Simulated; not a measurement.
# Valence band of TiC at several photon energies

TiC in the cubic space group Fm3̄m, with a = 4.319 Å. Calculated with the PBE functional (a plane-wave cutoff of 1155 eV and 18 × 18 × 18 k-points); the density of states was taken on 28 × 28 × 28 k-points. Each shell's density of states is weighted with its atomic cross section and broadened (Gaussian of 0.35 eV, Lorentzian of 0.1 eV growing by 0.05 eV per eV of depth).

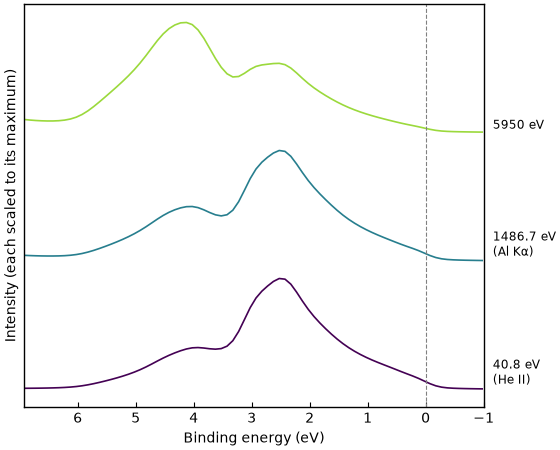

Shares of the plotted intensity:

| photon energy | Ti 3d (%) | Ti 4s (%) | C 2p (%) | C 2s (%) |
| --- | --- | --- | --- | --- |
| 40.8 eV (He II) | 63 | 0 | 36 | 1 |
| 1486.7 eV (Al Kα) | 68 | 9 | 10 | 11 |
| 5950 eV | 25 | 48 | 4 | 20 |

The strongest peak in the plot lies at 2.5 eV for 40.8 eV photons and at 4.1 eV for 5950 eV photons. Ti 4s gives 0 % of the plotted intensity at 40.8 eV and 48 % at 5950 eV. Another strong line lies outside the plot: C 2s at 9.6 eV (with 1486.7 and 5950 eV photons).

The levels are Kohn–Sham ones, so measured peaks can lie elsewhere, and satellites and background are missing.

Run time: 8.1 s on 4 threads of Arm Neoverse V2, shared host (SCF and DOS, PBE, TiC, 2 atoms, k-mesh 18×18×18, cutoff 1155 eV, dense mesh 28×28×28).
